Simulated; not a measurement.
# GeH₅O (doublet): one geometry, many settings at distance O1–H3 along a hydrogen transfer = 1.168 Å

What do other methods and options give for GeH₅O (doublet) at this geometry, and how long do they take?

Computed with an electronic-structure code, Gaussian basis. Level: the settings change from run to run.

4 further runs of the same task are left out: 4 that didn't finish.

### 1 What is computed

The geometry derives from fragments relaxed apart (PBE0/def2-TZVP) and kept rigid, so it is no stationary point. A hydrogen atom is moved between rigid fragments. No spin-orbit coupling is included. The filled d shell of Ge may be among the frozen orbitals whatever the setting's name suggests; the logs give the count.

7 atoms, charge 0, spin multiplicity 2.

Atoms are counted from 1 here; the program's logs count them from 0.

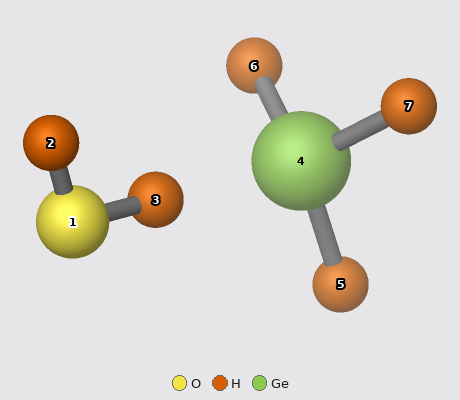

The geometry (oxygen yellow, hydrogen orange, germanium green); atoms are numbered from 1 in the order of the file.

Geometry (Å):

```
O    -2.6258   -0.0100    0.0000
H    -2.8751    0.9166    0.0000
H    -1.4578   -0.0100    0.0000
Ge    0.5942   -0.0100    0.0000
H     1.0629   -1.4759    0.0000
H     1.0629    0.7230   -1.2695
H     1.0629    0.7230    1.2695
```

### 2 MP2 on ROHF/cc-pVDZ

File in.yaml:

```yaml
crystal:
  periodic: [false, false, false]
  atoms:
    - {symbol: O, position_ang: [-2.625779, -0.009969, -0.000001]}
    - {symbol: H, position_ang: [-2.875089, 0.916606, -0.000001]}
    - {symbol: H, position_ang: [-1.457779, -0.009969, -0.000001]}
    - {symbol: Ge, position_ang: [0.594221, -0.009969, 0.000000]}
    - {symbol: H, position_ang: [1.062888, -1.475884, 0.000000]}
    - {symbol: H, position_ang: [1.062890, 0.722988, -1.269519]}
    - {symbol: H, position_ang: [1.062889, 0.722988, 1.269520]}
basis:
  gaussian: {orbitals: cc-pVDZ}
magnetization: {spin_polarized: false, initial_magnetization: 1}
correlation: {method: mp2, electrons: outside_noble_gas}
accuracy: high
scf: {lower_state_search: light}
```

The run is started by

```console
dft run in.yaml --threads 1 --pin off --events-out ev --progress --plain --max-ram 2502MiB
```

Output:

```text
Functional definition: HF
  name "HF"
  cite "Fock, Z. Phys. 61, 126 (1930) doi:10.1007/BF01340294"
  parent pbe
  exchange = exact_x
  correlation = 0
1423 factors; integrals over basis functions are off by at most 8.8e-9 eV
mean field evaluation 1: about -58583.8724 eV, gradient 3.2e1 eV
mean field evaluation 2: about -58583.8964 eV, gradient 3.2e1 eV
mean field evaluation 4: about -58586.5043 eV, gradient 2.4e0 eV
mean field evaluation 8: about -58586.5523 eV, gradient 1.7e-1 eV
mean field evaluation 16: about -58580.0912 eV, gradient 3.5e1 eV
mean field evaluation 32: about -58584.1955 eV, gradient 1.3e0 eV
mean field -58586.55278277 eV, -2153.0161033752 hartree, gradient 4.5e-8 eV, S^2 0.750000; 4 other end points of the search recorded, 0 dependent functions left out
mean field evaluation 64: about -58586.6827 eV, gradient 2.9e-4 eV
15 core orbitals not correlated: weight in the atoms' cores, before any rotation towards them, 0.999 or more for the frozen orbitals, at most 0.000 for the correlated occupied ones
reference -58586.55278277 eV, -2153.0161033752 hartree; 8, 7 occupied and 43, 44 virtual orbitals, 1423 factors
second order -8.37149981 eV of doubles, -0.04877881 eV of singles
Total energy: -58594.97306140 eV, -2153.3255429073 hartree
```

Run time: 1.9 s. Hardware: 1 thread of AMD EPYC 9R45, shared host.

### 3 CASCI(5,6)/STO-3G

Changes to in.yaml since step 2:

```diff
@@ -11,6 +11,4 @@
 basis:
-  gaussian: {orbitals: cc-pVDZ}
+  gaussian: {orbitals: STO-3G, fitting: {mean_field: def2-universal-jkfit}}
 magnetization: {spin_polarized: false, initial_magnetization: 1}
-correlation: {method: mp2, electrons: outside_noble_gas}
-accuracy: high
-scf: {lower_state_search: light}
+correlation: {active_space: {window: {electrons: 5, orbitals: 6}, fixed_orbitals: true}}
```

Same command.

Output:

```text
Functional definition: HF
  name "HF"
  cite "Fock, Z. Phys. 61, 126 (1930) doi:10.1007/BF01340294"
  parent pbe
  exchange = exact_x
  correlation = 0
433 factors; integrals over basis functions are off by at most 1.6e-2 eV
mean field evaluation 1: about -57913.9919 eV, gradient 2.1e1 eV
mean field evaluation 2: about -57915.7665 eV, gradient 7.0e0 eV
mean field evaluation 4: about -57916.0415 eV, gradient 3.1e-1 eV
mean field evaluation 8: about -57909.6224 eV, gradient 3.2e1 eV
mean field evaluation 16: about -57915.5352 eV, gradient 5.3e0 eV
mean field -57916.04456023 eV, -2128.3753806835 hartree, gradient 9.8e-7 eV, S^2 0.750000; 4 other end points of the search recorded, 0 dependent functions left out
reference -57916.04456023 eV, -2128.3753806835 hartree; 23, 22 occupied and 5, 6 virtual orbitals, 433 factors
state -57916.32315618 eV, -2128.3856188957 hartree
Total energy: -57916.32315618 eV, -2128.3856188957 hartree
```

Run time: 0.15 s. Hardware: 1 thread of AMD EPYC 9R45, shared host.

From the report: 152 determinants; active occupations 2.00, 1.98, 1.00, 0.01, 0.00, 0.00.

### 4 CCSD on ROHF/STO-3G

Changes to in.yaml since step 3:

```diff
@@ -11,4 +11,6 @@
 basis:
-  gaussian: {orbitals: STO-3G, fitting: {mean_field: def2-universal-jkfit}}
+  gaussian: {orbitals: STO-3G}
 magnetization: {spin_polarized: false, initial_magnetization: 1}
-correlation: {active_space: {window: {electrons: 5, orbitals: 6}, fixed_orbitals: true}}
+correlation: {method: ccsd, electrons: valence}
+accuracy: high
+output: {forces: true}
```

The command is unchanged.

Output:

```text
Functional definition: HF
  name "HF"
  cite "Fock, Z. Phys. 61, 126 (1930) doi:10.1007/BF01340294"
  parent pbe
  exchange = exact_x
  correlation = 0
400 factors; integrals over basis functions are off by at most 4.8e-9 eV
mean field evaluation 1: about -57913.9202 eV, gradient 2.1e1 eV
mean field evaluation 2: about -57913.9626 eV, gradient 2.1e1 eV
mean field evaluation 4: about -57916.0069 eV, gradient 1.3e0 eV
mean field evaluation 8: about -57916.0277 eV, gradient 1.1e-3 eV
mean field evaluation 16: about -57915.9498 eV, gradient 1.3e0 eV
mean field evaluation 32: about -57914.0004 eV, gradient 1.0e0 eV
mean field evaluation 64: about -57911.7672 eV, gradient 1.2e1 eV
mean field -57916.02767654 eV, -2128.3747602192 hartree, gradient 7.2e-8 eV, S^2 0.750000; 4 other end points of the search recorded, 0 dependent functions left out
mean field evaluation 96: about -57913.9727 eV, gradient 1.6e1 eV
determinant -57916.02767654 eV, -2128.3747602192 hartree, with singles and doubles -57919.32645272 eV, -2128.4959880080 hartree
determinant -57913.92343094 eV, -2128.2974306199 hartree, with singles and doubles -57916.77751555 eV, -2128.4023162945 hartree
10 core orbitals not correlated: weight in the atoms' cores, before any rotation towards them, 1.000 or more for the frozen orbitals, at most 0.000 for the correlated occupied ones
reference -57916.02767654 eV, -2128.3747602192 hartree; 13, 12 occupied and 5, 6 virtual orbitals, 400 factors
second order -2.19390891 eV of doubles, -0.05104276 eV of singles
cycle   1  -3.29839868 eV  change    3.8e-4 eV  update   7.0e-4
cycle   2  -3.29822473 eV  change    1.7e-4 eV  update   4.1e-4
cycle   3  -3.29807739 eV  change    1.5e-4 eV  update   2.6e-4
cycle   4  -3.29810055 eV  change   -2.3e-5 eV  update   9.1e-5
cycle   5  -3.29817766 eV  change   -7.7e-5 eV  update   4.8e-5
cycle   6  -3.29821995 eV  change   -4.2e-5 eV  update   1.4e-5
cycle   7  -3.29824324 eV  change   -2.3e-5 eV  update   6.3e-6
cycle   8  -3.29824788 eV  change   -4.6e-6 eV  update   2.3e-6
cycle   9  -3.29824767 eV  change    2.1e-7 eV  update   1.0e-6
cycle  10  -3.29824701 eV  change    6.5e-7 eV  update   4.2e-7
cycle  11  -3.29824694 eV  change    7.2e-8 eV  update   1.7e-7
cycle  12  -3.29824699 eV  change   -4.8e-8 eV  update   6.1e-8
cycle  13  -3.29824705 eV  change   -6.0e-8 eV  update   2.7e-8
cycle  14  -3.29824703 eV  change    2.2e-8 eV  update   6.4e-8
cycle  15  -3.29824701 eV  change    1.4e-8 eV  update   2.6e-8
cycle  16  -3.29824702 eV  change   -7.1e-9 eV  update   6.7e-9
cycle  17  -3.29824702 eV  change  -2.0e-10 eV  update   2.5e-9
the calculation of the forces begins
Total energy: -57919.32592356 eV, -2128.4959685616 hartree
Atom 0 at    -2.625779    -0.009969    -0.000001 Å, force     3.046247    -5.209078     0.000000 eV/Å
Atom 1 at    -2.875089     0.916606    -0.000001 Å, force    -0.208284     4.466572    -0.000000 eV/Å
Atom 2 at    -1.457779    -0.009969    -0.000001 Å, force    -2.648890     0.714072    -0.000000 eV/Å
Atom 3 at     0.594221    -0.009969     0.000000 Å, force     1.000928     0.004429     0.000000 eV/Å
Atom 4 at     1.062888    -1.475884     0.000000 Å, force    -0.404066     1.504375     0.000000 eV/Å
Atom 5 at     1.062890     0.722988    -1.269519 Å, force    -0.392968    -0.740185     1.298597 eV/Å
Atom 6 at     1.062889     0.722988     1.269520 Å, force    -0.392968    -0.740185    -1.298597 eV/Å
Dipole moment:     0.148470     0.243103     0.000000 e Å
```

It took 0.78 s on 1 thread of AMD EPYC 9R45, shared host.

From the report: correlation -3.2982 eV; T1 0.016; largest double amplitude 0.08.

### 5 BCCD(T) on ROHF/STO-3G

Changes to in.yaml since step 4:

```diff
@@ -13,4 +13,4 @@
 magnetization: {spin_polarized: false, initial_magnetization: 1}
-correlation: {method: ccsd, electrons: valence}
-accuracy: high
+correlation: {method: bccd_t, electrons: valence}
+scf: {omitted_lower_state_checks: [cluster_reference]}
 output: {forces: true}
```

Launched as before.

Output:

```text
Functional definition: HF
  name "HF"
  cite "Fock, Z. Phys. 61, 126 (1930) doi:10.1007/BF01340294"
  parent pbe
  exchange = exact_x
  correlation = 0
these checks for a lower state are left out or cut short: cluster_reference
310 factors; integrals over basis functions are off by at most 3.4e-5 eV
mean field evaluation 1: about -57913.9311 eV, gradient 2.1e1 eV
mean field evaluation 2: about -57913.9655 eV, gradient 2.1e1 eV
mean field evaluation 4: about -57916.0058 eV, gradient 1.3e0 eV
mean field evaluation 8: about -57916.0275 eV, gradient 1.1e-3 eV
mean field evaluation 16: about -57913.9232 eV, gradient 8.5e-2 eV
mean field evaluation 32: about -57915.2349 eV, gradient 3.8e0 eV
mean field -57916.02752026 eV, -2128.3747544762 hartree, gradient 5.5e-6 eV, S^2 0.750000; 4 other end points of the search recorded, 0 dependent functions left out
10 core orbitals not correlated: weight in the atoms' cores, before any rotation towards them, 1.000 or more for the frozen orbitals, at most 0.000 for the correlated occupied ones
reference -57916.02752026 eV, -2128.3747544762 hartree; 13, 12 occupied and 5, 6 virtual orbitals, 310 factors
second order -2.19390406 eV of doubles, -0.05104252 eV of singles
cycle   1  -2.92014144 eV  change   -6.7e-1 eV  update   7.2e-2
cycle   2  -3.28365027 eV  change   -3.6e-1 eV  update   3.2e-2
cycle   3  -3.30279832 eV  change   -1.9e-2 eV  update   1.2e-2
cycle   4  -3.29892072 eV  change    3.9e-3 eV  update   6.5e-3
cycle   5  -3.29689615 eV  change    2.0e-3 eV  update   2.6e-3
cycle   6  -3.29578282 eV  change    1.1e-3 eV  update   9.3e-4
cycle   7  -3.29538876 eV  change    3.9e-4 eV  update   4.0e-4
cycle   8  -3.29542172 eV  change   -3.3e-5 eV  update   1.5e-4
cycle   9  -3.29537613 eV  change    4.6e-5 eV  update   7.0e-5
cycle  10  -3.29531130 eV  change    6.5e-5 eV  update   2.3e-5
cycle  11  -3.29530566 eV  change    5.6e-6 eV  update   1.0e-5
cycle  12  -3.29529813 eV  change    7.5e-6 eV  update   4.5e-6
cycle  13  -3.29530108 eV  change   -3.0e-6 eV  update   1.6e-6
perturbative correction -0.02234779 eV, -0.0008212660 hartree
the calculation of the forces begins
Total energy: -57919.34516913 eV, -2128.4966758234 hartree
Atom 0 at    -2.625779    -0.009969    -0.000001 Å, force     3.027433    -5.212126    -0.000000 eV/Å
Atom 1 at    -2.875089     0.916606    -0.000001 Å, force    -0.215225     4.474939     0.000000 eV/Å
Atom 2 at    -1.457779    -0.009969    -0.000001 Å, force    -2.609830     0.707680    -0.000000 eV/Å
Atom 3 at     0.594221    -0.009969     0.000000 Å, force     0.984021     0.005415    -0.000000 eV/Å
Atom 4 at     1.062888    -1.475884     0.000000 Å, force    -0.403036     1.498623     0.000000 eV/Å
Atom 5 at     1.062890     0.722988    -1.269519 Å, force    -0.391682    -0.737266     1.293477 eV/Å
Atom 6 at     1.062889     0.722988     1.269520 Å, force    -0.391682    -0.737266    -1.293477 eV/Å
Dipole moment:     0.148400     0.242925     0.000000 e Å
Checks for a lower state left out: cluster_reference
```

It took 0.66 s on 1 thread of AMD EPYC 9R45, shared host.

From the report: correlation -3.3176 eV; largest double amplitude 0.08.

(Part 1 of 2 ends here.)
